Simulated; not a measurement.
# Si8S: 6 runs along one coordinate

System: Si8S (slab, 9 atoms in the cell).
Method: DFT PBE+D3(BJ), scalar-relativistic, plane waves, PAW, PAW set soft_1, spin-polarised.

The 6 runs differ only in the geometry, by a shift of atoms along one path in a fixed cell. The shift s is measured from run 3: S9 moves along the Cartesian direction (0.00, 1.00, 0.00). The structure derives from a Materials Project entry.

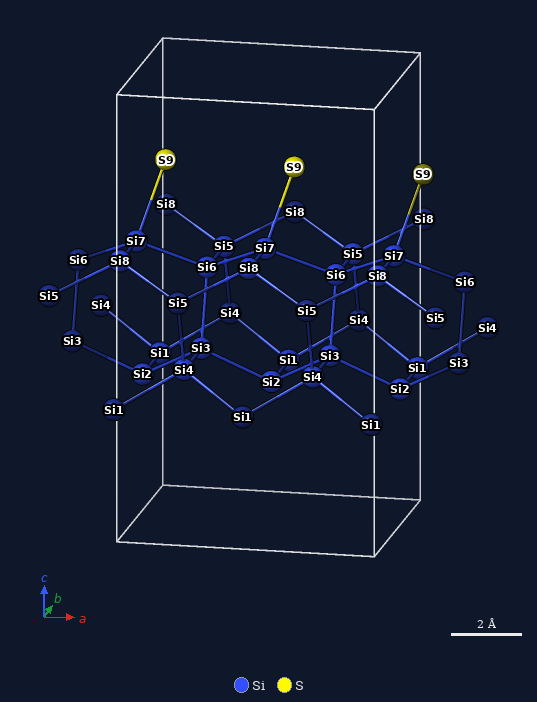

Figure 1. The structure of run 3 (ball-and-stick view of the 2 × 1 repeat of the cell, with the vacuum cut short, seen slightly off an axis; neighbours outside the cell are drawn fainter; atoms are numbered from 1 in the order of the input). An atom can appear more than once, as a periodic image.

### Input of run 3
```yaml
crystal:
  lattice:
    - [3.8155170197, 0.0, 0.0]
    - [0.0, 6.3129357895, 0.0]
    - [0.0, 0.0, 21.2318711397]
  atoms:
    - { symbol: Si, position: [0.0, 0.9369021388, 0.1883960191] }
    - { symbol: Si, position: [0.0, 0.5630978612, 0.1883960191] }
    - { symbol: Si, position: [0.5, 0.4369021388, 0.2402729771] }
    - { symbol: Si, position: [0.5, 0.0630978612, 0.2402729771] }
    - { symbol: Si, position: [0.5, 0.9332664454, 0.3446595292] }
    - { symbol: Si, position: [0.5, 0.5667335546, 0.3446595292] }
    - { symbol: Si, position: [0.0, 0.4266292815, 0.387712938] }
    - { symbol: Si, position: [0.0, 0.0733707185, 0.387712938] }
    - { symbol: S, position: [0.1666666667, 0.5932959481, 0.4913307485], spin: 2.0 }
basis:
  ecutwfc: 420
kpoints:
  mp_grid: { grid: [7, 4, 1] }
hamiltonian:
  xc: pbe
  pseudopotentials: { kind: paw, paw: { folder: soft_1 } }
  dispersion: d3bj
scf:
  occupations: { method: gaussian, width: 0.05 }
output:
  forces: true
  eigenvalues: true
  populations: true
magnetization:
  spin_polarized: true
efield:
  axis: 3
  dipole_correction: true
  ramp_width: 0.04
```

Command:
```bash
dft run input.yaml --threads 1 --pin off --max-ram 3072MiB --backend cpu --events-out ev --progress --plain --runs-dir out
```

Run 5 differs from it as follows:
```diff
-    - { symbol: S, position: [0.1666666667, 0.5932959481, 0.4913307485], spin: 2.0 }
+    - { symbol: S, position: [0.1666666667, 0.9266292815, 0.4913307485], spin: 2.0 }
```

### Results, with one run withheld

| run | shift s of S9 (Å) | free energy per atom, from the lowest run given (meV) | force along the path (eV/Å) |
| --- | --- | --- | --- |
| 1 | −2.1043 | 0.00 | −0.071 |
| 2 | −1.0522 | 42.39 | −0.393 |
| 3 | 0.0000 | 99.96 | −0.751 |
| 4 | 1.0522 | 154.42 | 0.072 |
| 5 | 2.1043 | ? | ? |
| 6 | 3.1565 | 36.53 | 0.449 |

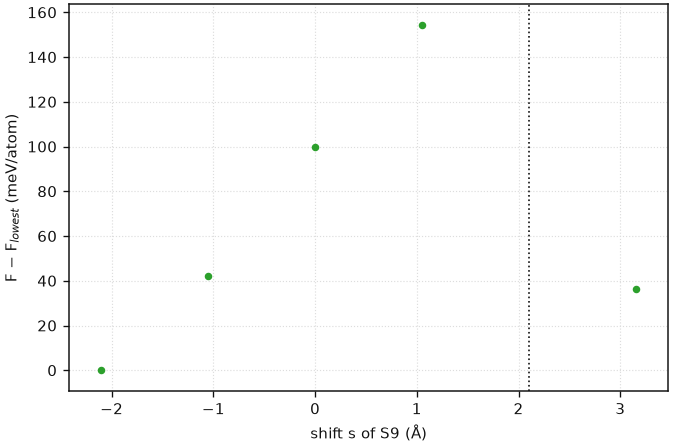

Figure 2. Free energy per atom of the runs given; the dotted line marks run 5.

Fit the runs given and predict run 5.

A cubic polynomial in the coordinate, fitted to the 5 runs given, misses them by at most 3.89 meV per atom. With x = s − 0.2104, it reads F = 116.16 + 56.481 x − 10.857 x² − 5.9286 x³ (meV per atom). At run 5 it gives 143.91 meV per atom, and the run itself gives 89.84. The slope of the fit gives a force −dF/ds of 0.436 eV/Å along the path (summed over the atoms that move), and the printed forces give 0.694 eV/Å. The fit has no minimum inside this range. The fit misses that run by 54.07 meV per atom.

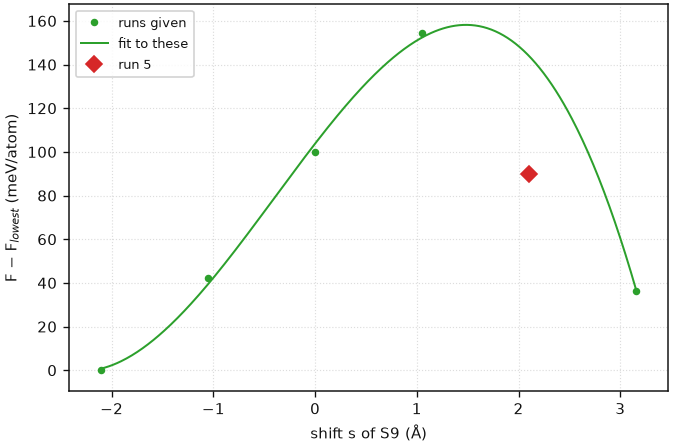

Figure 3. The fit and the withheld run.

### Output, shortened to warnings, some set-up lines, iterations and results (run 5)
```
Basis set: ecut = 420 eV, 10035 PW (Γ), exchange–correlation on 54×90×288 points (8 copies of the dense FFT grid, shifted against one another)
Symmetry: 1 space group operations
k-points: 15 of 28 (time reversal used)
Initial density: superposition of atomic densities (neutral atoms: chi_scale 0, normalization atom)
[...]
SCF iter   1: F=—  HF=-5987.051933 eV  |F-HF|=—  |Δ(HF+E_count)|=         —  Δρ=1.59e-2 (↑1.43e-2 ↓1.59e-2)  dr2=4.35e0  dr2_m=2.60e-1  M=0.705 μB ∫|m|=1.016 μB  β_m=0.30  …
SCF iter   2: F=—  HF=-5986.629970 eV  |F-HF|=—  |Δ(HF+E_count)|=   4.22e-1  Δρ=1.06e-2 (↑1.06e-2 ↓9.55e-3)  dr2=3.31e0  dr2_m=8.35e-2  M=0.883 μB ∫|m|=1.273 μB  β_m=0.30  …
SCF iter   3: F=—  HF=-5986.515058 eV  |F-HF|=—  |Δ(HF+E_count)|=   1.15e-1  Δρ=9.15e-3 (↑8.29e-3 ↓9.15e-3)  dr2=1.34e0  dr2_m=9.61e-2  M=0.639 μB ∫|m|=0.950 μB  β_m=0.30  …
SCF iter   4: F=—  HF=-5986.285253 eV  |F-HF|=—  |Δ(HF+E_count)|=   2.30e-1  Δρ=3.69e-3 (↑3.69e-3 ↓3.34e-3)  dr2=1.39e-1  dr2_m=4.61e-2  M=0.625 μB ∫|m|=1.000 μB  β_m=0.30  …
SCF iter   5: F=—  HF=-5986.309476 eV  |F-HF|=—  |Δ(HF+E_count)|=   2.42e-2  Δρ=3.55e-3 (↑2.46e-3 ↓3.55e-3)  dr2=8.47e-2  dr2_m=3.92e-2  M=0.555 μB ∫|m|=0.862 μB  β_m=0.30  …
[... 16 lines ...]
SCF iter  22: F=—  HF=-5986.363060 eV  |F-HF|=—  |Δ(HF+E_count)|=   3.81e-8  Δρ=8.31e-7 (↑5.76e-7 ↓8.31e-7)  dr2=3.57e-9  dr2_m=2.01e-9  M=0.501 μB ∫|m|=0.654 μB  β_m=0.93  …
SCF iter  23: F=—  HF=-5986.363060 eV  |F-HF|=—  |Δ(HF+E_count)|=   1.07e-8  Δρ=3.73e-7 (↑3.24e-7 ↓3.73e-7)  dr2=1.23e-9  dr2_m=4.65e-10  M=0.501 μB ∫|m|=0.654 μB  β_m=0.95  …
SCF iter  24: F=—  HF=-5986.363060 eV  |F-HF|=—  |Δ(HF+E_count)|=   2.44e-9  Δρ=2.39e-7 (↑2.21e-7 ↓2.39e-7)  dr2=3.79e-10  dr2_m=2.26e-10  M=0.501 μB ∫|m|=0.654 μB  β_m=0.97  …
SCF iter  25: F=-5986.363060 eV  HF=-5986.363060 eV  |F-HF|=3.91e-11  |Δ(HF+E_count)|=   1.74e-9  Δρ=1.19e-7 (↑8.30e-8 ↓1.19e-7)  dr2=1.51e-10  dr2_m=3.89e-11  M=0.501 μB …
SCF 1 converged in 25 iterations: F = -5986.363060 eV  dr2 = 1.51e-10
SCF converged after 25 iterations
Magnetization: 0.5007 μB (19.2503 up, 18.7497 down)
Absolute magnetization: 0.6549 μB (∫|ρ↑−ρ↓|, with the PAW one-centre terms)
Spin contamination: 0.0476 ħ² per cell (⟨S²⟩ above its minimum at these occupations)
Per-site moments (μB) at R_I (Å): [(-0.01019531218320114, 0.9662894408545211), (0.012151428256189456, 0.9662894408545211), (-0.003755365341232339, 0.9662894408545211), (-0.0004707733080360541, 0.9662894408545211), (0.0031750603899708624, 0.9458234928395209), (1.6734959222862726e-5, …
Free energy (F): -5986.363060 eV
Harris-Foulkes:  -5986.363060 eV  (|F-HF|=3.91e-11)
Internal energy: -5986.357391 eV  (E = F + TS)
E sigma→0 (E₀):  -5986.360225 eV
Entropy (-TS):   -0.005670 eV (-0.630 meV/atom)
Fermi energy:    -1.571787 eV
Dipole field:    D = -0.070119 V/Å  (p = -0.198173 e·Å, saw-weighted, corrected)
Work function:   Φ+ = 6.3594 eV   Φ− = 4.8707 eV
Levels:          The Fermi level and band energies are counted from a zero that moves with the ramp; work functions are not
--- Per-component energies (eV) ---
  E_band       = -239.010995
  E_kinetic    = 420.363598
  E_local      = -8092.780408  (includes V_loc(G=0)·N_el)
  E_nonlocal   = 217.088120
  E_hartree    = 3847.160688
  E_xc         = -534.112316
  E_vxc        = -455.705214  (∫ρ·V_xc dr)
  E_paw        = -4699.892932  (= ΣΔE_a)
  E_vpaw       = -21.302366  (= ΣTr[D̂ρ^β])
  E_aug_tail   = 0.000313  (compensation charges beyond the density's cutoff)
  E_efield     = 0.006948  (sawtooth field / dipole correction)
  E_vefield    = -0.996208  (∫n·V_field dr)
  E_ewald      = 2858.073759
  E_disp       = -2.265159  (pairwise vdW)
  E_smearing   = -0.005670  (= −TS)
  E_closure    = -0.000000  (closes the sum)
  Σ components = -5986.363060   (vs F -5986.363060, Δ=0.00e0)
--- Forces (eV/Å), atoms counted from 1 ---
  atom   1  Si    -0.01116440    -0.68453877     0.63487740
  atom   2  Si     0.04969068     0.65269585     0.36275272
  atom   3  Si    -0.00977076    -0.06707976    -0.62435535
  atom   4  Si     0.07619034    -0.03999158    -0.56405611
  atom   5  Si    -0.03431254    -0.03181768    -0.55562770
  atom   6  Si    -0.03062415     0.14633177     0.11752289
  atom   7  Si     0.05887387     1.11056661     0.18650383
  atom   8  Si     0.68932277    -1.78033640     2.80579349
  atom   9  S     -0.78820556     0.69416980    -2.36341241
  max |Σ_I F_I| component: 1.24e-6 eV/Å
--- Löwdin populations: 9 sites ---
  site symbol       q [e]    m [muB]
     0     Si      3.9587    -0.0360
     1     Si      3.9993     0.0454
[...]
```

Cost: 6 timed runs behind this (PBE+D3(BJ) single point; inputs of 9 atoms) needed 82 s to 1.7 min of wall time each (median 94 s), on one thread of Arm Neoverse V2. The hosts were shared, and the program was a development build.
